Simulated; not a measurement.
# The self-interstitial S_i (6-fold void) in MgS (F-43m) at charge −1, part 2 of 2

One charge state (−1) of a self-interstitial in MgS (F-43m), run in a cell of 54 host atoms with 1 S put in.

Plane-wave PAW DFT, r2SCAN; relaxation and single points of a defect supercell at fixed charge in a uniform background.

So far: The structure; Relaxing the atoms, r2SCAN.

### Step 2. Relaxing the atoms, r2SCAN (continued)

Level of this step: plane-wave PAW DFT, r2SCAN; relaxation of all atoms of a defect supercell at fixed charge in a uniform background; PAW set soft_1.

Relaxation path:

| step | energy less that of the first step (eV) | largest force component (eV/Å) |
| --- | --- | --- |
| 1 | 0.0000 | 4.5159 |
| 2 | -2.4774 | 2.1678 |
| 3 | -3.2086 | 1.5159 |
| 4 | -3.6174 | 0.6158 |
| 5 | -3.7748 | 0.5937 |
| 6 | -3.9335 | 0.2085 |
| 7 | -4.0258 | 0.0593 |
| 8 | -4.0306 | 0.0348 |
| 9 | -4.0307 | 0.0508 |
| 10 | -4.0316 | 0.0258 |
| 11 | -4.0324 | 0.0095 |

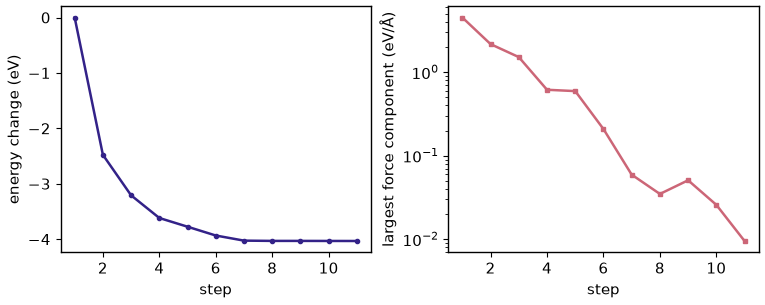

Energy and largest force along the relaxation.

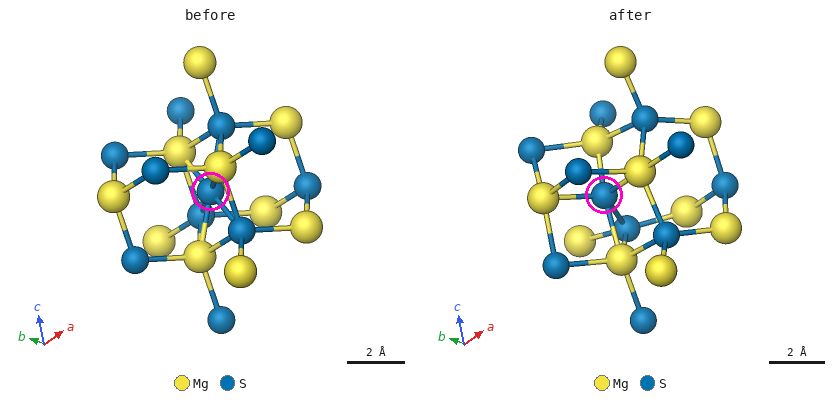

Before and after: the atoms that start within 5 Å of the centre. S55, which moves most, is ringed if it is among them.

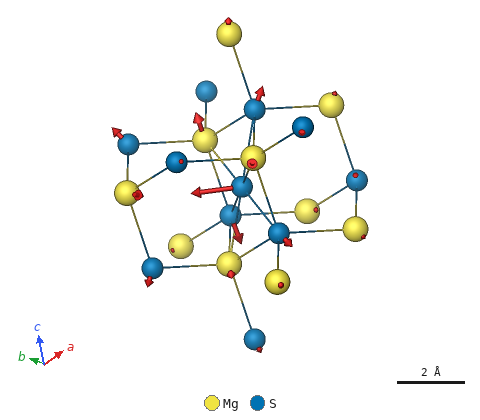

Displacements in the relaxation from the typed sites near the centre, exaggerated, the mean shift taken out; the longest in the cell stands for 1.00 Å.

The atoms that moved most (Å, from the sites as typed, ahead of the random displacement, the mean shift of all atoms taken out):

| atom | dx | dy | dz | length |
| --- | --- | --- | --- | --- |
| S55 | 0.768 | -0.627 | -0.118 | 0.998 |
| S44 | -0.325 | -0.297 | 0.295 | 0.530 |
| Mg45 | 0.247 | 0.271 | -0.332 | 0.494 |
| S40 | 0.059 | 0.355 | -0.085 | 0.370 |
| S28 | 0.330 | 0.083 | -0.088 | 0.352 |
| Mg27 | -0.102 | 0.107 | 0.307 | 0.341 |
| Mg39 | 0.085 | -0.078 | 0.310 | 0.331 |
| S38 | -0.278 | -0.065 | -0.009 | 0.286 |

The largest force component ends at 0.0095 eV/Å, within the tolerance of 0.02 eV/Å. The energy fell by 4.03 eV, counted from the randomly displaced start.

Neighbours of S55 at the end:

| atom | distance (Å) |
| --- | --- |
| Mg45 | 2.321 |
| Mg43 | 2.425 |
| Mg27 | 2.528 |
| Mg39 | 2.528 |
| S44 | 2.593 |
| S28 | 3.175 |
| S40 | 3.178 |
| S26 | 3.226 |
| S38 | 3.229 |

### Step 3. Levels and charges at this geometry

The relaxed structure is kept and the sampling changed to a 2×2×2 shifted mesh. This run also reports how far each state near the gap is spread, and the spin density at the nuclei.

The sampling is now a 2×2×2 shifted mesh.

The input, qm1_M1.point/input.yaml:

```yaml
crystal:
  checkpoint: "../qm1_M1.relax.run"
  host: checkpoint
total_charge: -1
basis:
  ecutwfc: 500
  xc_grid: 2
hamiltonian:
  xc: r2scan
  pseudopotentials: { kind: paw, paw: { folder: soft_1 } }
kpoints:
  mp_grid: { grid: [2, 2, 2], shift: [0.5, 0.5, 0.5] }
magnetization:
  spin_polarized: true
  initial_magnetization: 1
  spin_locking: { lock_magnetization: hard }
scf:
  occupations: { method: fermi_dirac, width: 0.01 }
  max_iter: 60
output:
  forces: true
  eigenvalues: true
  charged_corrections:
    epsilon: 4.14
    static_epsilon: 6.73
    defect_position: [0.708333, 0.208333, 0.208333]
  eigenstates: { localisation: true }
  populations: true
  efg: {}
checkpoint:
  read: "../qm1_M1.relax.run"
  write: "../qm1_M1.point.run"
  compress: false
  write_wavefunctions: false
  write_every: 100000
```

On the command line:

```
$ dft run input.yaml --threads 4 --pin off --max-ram 15073MiB --backend cpu --events-out ev --progress --plain --runs-dir out
```

Numbers of over 12 decimals in the logs are rounded to 6 here.

What it wrote:

```text
[...]
crystal.checkpoint: the structure is that of <dir>, a `relax` run, at its step 11: its result, under r2scan at a charge of -1 e; 55 atoms read, 0 with a starting moment; crystal.structure_sha256 for this input is
[...]
Crystal: 55 atoms, lattice volume = 1226.153 Å³
Basis set: ecut = 500 eV, 30923 PW (Γ), exchange–correlation on 180×180×180 points (8 copies of the dense FFT grid, shifted against one another)
Bands: 275, of which v1, the nominal top of the filled ones, is band 220 counted from 1 (219 counted from 0)
Symmetry: 1 space group operations
[...]
k-points: 4 of 8 (time reversal used)
[...]
Stability of the state it starts from, as read at its close in the collinear treatment: not read, because the mixer in use, unlike msr1, does not test its closes by its own steps (another_mixer); its run was given moments
Starting moments: Σ|m| = 1 μB on 55 of 55 sites; this step starts from the density that it was given
[...]
SCF iter  11: F=-77456.374004 eV  HF=-77456.374004 eV  |F-HF|=5.60e-9  |Δ(HF+E_count)|=   6.72e-9  Δρ=3.29e-7 (↑3.29e-7 ↓3.26e-7)  dr2=4.14e-9  dr2_τ=5.45e-11  dr2_m=9.40e-11  M=1.000 μB ∫|m|=1.170 μB  ethr=2.71e-12  ⟨swp⟩=3.0  Hψ=4880  notcnv=0
SCF 1 converged in 11 iterations: F = -77456.374004 eV  dr2 = 4.14e-9
[...]
this state was not tested for a lower state beside it, because the mixer in use, unlike msr1, does not test its closes by its own steps (another_mixer; see scf.mixing.algorithm and scf.lower_state_search)
SCF converged after 11 iterations
Magnetization: 1.0000 μB (220.0000 up, 219.0000 down)
Absolute magnetization: 1.1672 μB (∫|ρ↑−ρ↓|, with the PAW one-centre terms)
[...]
Per-site moments (μB) at R_I (Å): [(1.63087201716431e-5, 0.983845), (-0.000279271, 1.006135), (0.000275246, 0.984256), [... 52 left out ...]
Free energy (F): -77456.374004 eV
[...]
Internal energy: -77456.374004 eV  (E = F + TS)
E sigma→0 (E₀):  -77456.374004 eV
Fermi energy:    5.394352 (↑ 6.101331, ↓ 5.151426) eV
[...]
--- Forces (eV/Å), atoms counted from 1 ---
  atom   1  Mg     0.00835936     0.00853035     0.00980323
  atom   2  S     -0.01618304     0.00097577     0.00071802
  [... 19 atoms left out ...]
  atom  22  S     -0.02171283    -0.02175047    -0.01200606
  [... 4 atoms left out ...]
  atom  27  Mg     0.00214572     0.00724728     0.02005113
  [... 10 atoms left out ...]
  atom  38  S     -0.00297096    -0.00725181    -0.01750947
  atom  39  Mg     0.00673559     0.00104811     0.02143249
  atom  40  S      0.00550454     0.01478980     0.02386458
  [... 2 atoms left out ...]
  atom  43  Mg     0.01956817     0.02081455    -0.00340383
  atom  44  S      0.03309175     0.03374944     0.01168528
  atom  45  Mg    -0.00448234    -0.00444987    -0.00982663
  [... 9 atoms left out ...]
  atom  55  S     -0.05109583    -0.04682579    -0.05215416
  max |Σ_I F_I| component: 1.90e-2 eV/Å
--- PAW observables at the nuclei: V_zz in 10²¹ V/m², potentials from the cell's mean, atoms counted from 1 ---
  [... 2 lines on atoms farther from the defect left out ...]
  atom   2  S  V_zz =    +0.416007   η = 0.5117   by run symmetry: allowed
            electrostatic potential = -1630.376321 V   contact ρ = 19864.017140 e/Å³   contact ρ_s (e/Å³): all electrons -0.003431, valence -0.003305
  [... 38 lines on atoms farther from the defect left out ...]
  atom  22  S  V_zz =    -0.827014   η = 0.5170   by run symmetry: allowed
[...]
atom  27  Mg V_zz =    +0.655404   η = 0.1787   by run symmetry: allowed
[...]
atom  38  S  V_zz =    -2.947242   η = 0.3533   by run symmetry: allowed
[...]
atom  39  Mg V_zz =    +0.648803   η = 0.1728   by run symmetry: allowed
[...]
atom  40  S  V_zz =    -3.781174   η = 0.5396   by run symmetry: allowed
[...]
atom  43  Mg V_zz =    -1.330285   η = 0.3166   by run symmetry: allowed
[...]
atom  44  S  V_zz =   +10.411005   η = 0.1333   by run symmetry: allowed
[...]
atom  45  Mg V_zz =    +2.694900   η = 0.7414   by run symmetry: allowed
[...]
atom  55  S  V_zz =   +15.645028   η = 0.1291   by run symmetry: allowed
[...]
--- Charged-cell corrections in eV (Makov–Payne, q = -1.000 e, ε = 4.140 of the electrons, 6.730 with the ions) ---
[...]
E_corr1          = +0.469295  (monopole, q²α_M/2εL)
  F Makov-Payne    = n/a  (the rows are of the electrons' constant alone; dft place-levels tells what screens the charge)
[...]
--- Band table (eV; the first three rows and the last of 8) ---
[...]
[... further k-points left out ...]
--- Löwdin populations: 55 sites ---
  site symbol       q [e]    m [muB]
     0     Mg      8.5661     0.0000
     1      S      7.3207    -0.0004
  [... 19 atoms left out ...]
    21      S      7.3095     0.0340
  [... 4 atoms left out ...]
    26     Mg      8.5537     0.0003
  [... 10 atoms left out ...]
    37      S      7.3226     0.0002
    38     Mg      8.5537     0.0003
    39      S      7.3247     0.0066
  [... 2 atoms left out ...]
    42     Mg      8.5460    -0.0022
    43      S      7.0310     0.4620
    44     Mg      8.5502    -0.0019
  [... 9 atoms left out ...]
    54      S      7.0616     0.4346
  spilling = 0.007504 (of n_electrons = 439.000000)
```

Run time: 7 min. Hardware: 4 threads of Arm Neoverse V1, shared host; peak memory 8.4 GiB; 27 min of CPU time.

Under r2SCAN at a 2×2×2 shifted mesh the largest force component on this structure is 0.05 eV/Å.

From eigenstates.tsv, first k-point; energies on the run's zero. The participation number counts the atoms that a state is spread over, of 55; bands count from 0.

| spin | band | energy (eV) | occupation | participation | largest share on | share |
| --- | --- | --- | --- | --- | --- | --- |
| down | 213 | 2.924 | 1.00 | 13.9 | S22 | 0.20 |
| down | 214 | 2.949 | 1.00 | 16.9 | S38 | 0.11 |
| down | 215 | 3.057 | 1.00 | 17.2 | S52 | 0.12 |
| down | 216 | 3.128 | 1.00 | 12.6 | S44 | 0.20 |
| down | 217 | 3.935 | 1.00 | 6.2 | S55 | 0.34 |
| down | 218 | 4.260 | 1.00 | 4.3 | S55 | 0.45 |
| down | 219 | 5.961 | 0.00 | 3.8 | S44 | 0.38 |
| down | 220 | 7.376 | 0.00 | 51.0 | Mg47 | 0.03 |
| down | 221 | 7.860 | 0.00 | 44.0 | Mg45 | 0.05 |
| down | 222 | 7.886 | 0.00 | 44.6 | Mg19 | 0.05 |
| down | 223 | 7.898 | 0.00 | 48.2 | Mg19 | 0.03 |
| up | 214 | 2.899 | 1.00 | 15.1 | S22 | 0.18 |
| up | 215 | 3.041 | 1.00 | 15.4 | S10 | 0.14 |
| up | 216 | 3.056 | 1.00 | 14.6 | S48 | 0.16 |
| up | 217 | 3.793 | 1.00 | 6.5 | S55 | 0.33 |
| up | 218 | 4.136 | 1.00 | 4.6 | S55 | 0.43 |
| up | 219 | 4.812 | 1.00 | 3.8 | S44 | 0.36 |
| up | 220 | 7.371 | 0.00 | 51.1 | Mg47 | 0.03 |
| up | 221 | 7.854 | 0.00 | 44.9 | Mg45 | 0.05 |
| up | 222 | 7.884 | 0.00 | 44.6 | Mg19 | 0.05 |
| up | 223 | 7.890 | 0.00 | 48.4 | Mg19 | 0.03 |
| up | 224 | 8.208 | 0.00 | 45.4 | Mg45 | 0.05 |

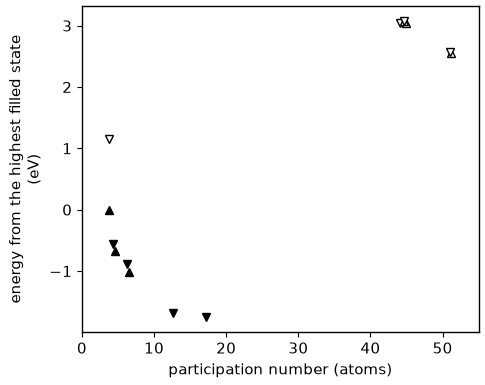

States next to the filling edge at the first k-point: energy against spread. Filled marks are occupied, open marks empty; triangles up and down are the spins.

Under r2SCAN at the first k-point of a 2×2×2 shifted mesh, the highest filled state is spin up, spread over 4 of 55 atoms, and the lowest empty one, 1.15 eV above it, is spin down, spread over 4 of 55 atoms.

Valence electrons by atom (Löwdin), nearest atoms first, with the excess over far atoms of the same element, which can also hold differences between inequivalent host sites (the log counts sites from 0):

| atom | distance from the centre (Å) | electrons | excess |
| --- | --- | --- | --- |
| S55 | 0.99 | 7.062 | -0.262 |
| Mg39 | 2.02 | 8.554 | -0.014 |
| Mg43 | 2.49 | 8.546 | -0.022 |
| Mg45 | 2.60 | 8.550 | -0.018 |
| S38 | 2.62 | 7.323 | -0.001 |
| S44 | 2.64 | 7.031 | -0.293 |
| S40 | 2.72 | 7.325 | 0.001 |
| Mg27 | 3.38 | 8.554 | -0.014 |

The largest moments in the atoms' spheres: S44 0.30, S55 0.28, S22 0.03, S12 0.01, S54 0.01, Mg27 0.01 μB.

Contact couplings A = (2/3) μ0 ge μB gN μN ρs / (2S h), for each element's most abundant magnetic isotope:

| atom | isotope | distance from the centre (Å) | contact spin density (e/Å³) | A (MHz) |
| --- | --- | --- | --- | --- |
| S44 | 33S | 2.64 | 2.23 | 113.4 |
| S55 | 33S | 0.99 | 1.81 | 92.0 |
| S22 | 33S | 3.62 | 0.496 | 25.3 |
| S12 | 33S | 5.40 | 0.151 | 7.7 |
| S54 | 33S | 6.07 | 0.150 | 7.6 |
| Mg49 | 25Mg | 4.64 | -0.0432 | 1.8 |
| Mg7 | 25Mg | 3.66 | -0.0428 | 1.7 |
| Mg27 | 25Mg | 3.38 | 0.0418 | -1.7 |
| S26 | 33S | 3.90 | -0.0324 | -1.7 |
| S38 | 33S | 2.62 | -0.0324 | -1.6 |

From the caveats of place-levels on the r2SCAN run of this state at a 2×2×2 shifted mesh, each cut to its opening words:

- charge −1 (1 μB): flagged: stability check not made

### Step 4. Results

| Item | Value |
| --- | --- |
| charge | −1 |
| total moment | 1.00 μB, locked in the input |
| energy gained in the first finished relaxation of this state as set up | 4.03 eV, from the start as set up |
| largest displacement from the places given at the start | 1.00 Å |
| neighbours of S55 | Mg 2.32, Mg 2.42, Mg 2.53, Mg 2.53, S 2.59, S 3.17, S 3.18, S 3.23, S 3.23 Å |
| highest filled state at the first k-point | spin up, spread over 4 of 55 atoms |
| lowest empty state at the first k-point | 1.15 eV above it, spin down, spread over 4 of 55 atoms |
| largest moment in an atom's sphere | 0.30 μB on S44; 1 other comes within a tenth of that |
| largest contact hyperfine coupling | 113 MHz (33S, S44) |

At charge −1 the cell relaxes by 4.03 eV from its start (a figure that depends in part on that start) in its first finished relaxation; after the last one (r2SCAN) atoms stand up to 1.00 Å from the places given at the start; at the first k-point the highest filled state is spread over 4 of 55 atoms and the lowest empty one lies 1.15 eV above it. place-levels (r2SCAN) holds charge −1 at 1 μB, and puts (0/−1) at 3.73 eV (no change of the lowest state) and (−1/−2) at 2.93 eV (no change of the lowest state) above the valence top, with a gap of 4.14 eV. The energy fell by 4.032 eV from the randomly displaced start; against the sites as typed, S55 ends farthest off, by 1.00 Å, once the mean shift is taken out. S55 ends 0.99 Å from where it was put, so the defect's name tells the start alone. Against a neutral run at the same places, place-levels reads the difference in charge as narrow (1.58 Å where it is widest against the cell, wide from 1.70 Å); the carrier so read can be that of either run. Limits: r2SCAN makes the gap too small and tends to spread out bound carriers.

[Logs are printed without paths, hosts, clocks, repeated set-up lines and the standing remarks that a program may print on its own settings, such as how far it seeks lower states.]

[Hosts, paths, dates, database ids (printed as entryN), source tags and the programs' standing remarks are cut or masked in the printed files.]

[A defect's name tells the site on which it was built; relaxed atoms can leave that site.]

[For some hosts the program warned that the k-mesh of the response run may be too coarse for force constants and the static dielectric constant; such warnings are not shown here.]
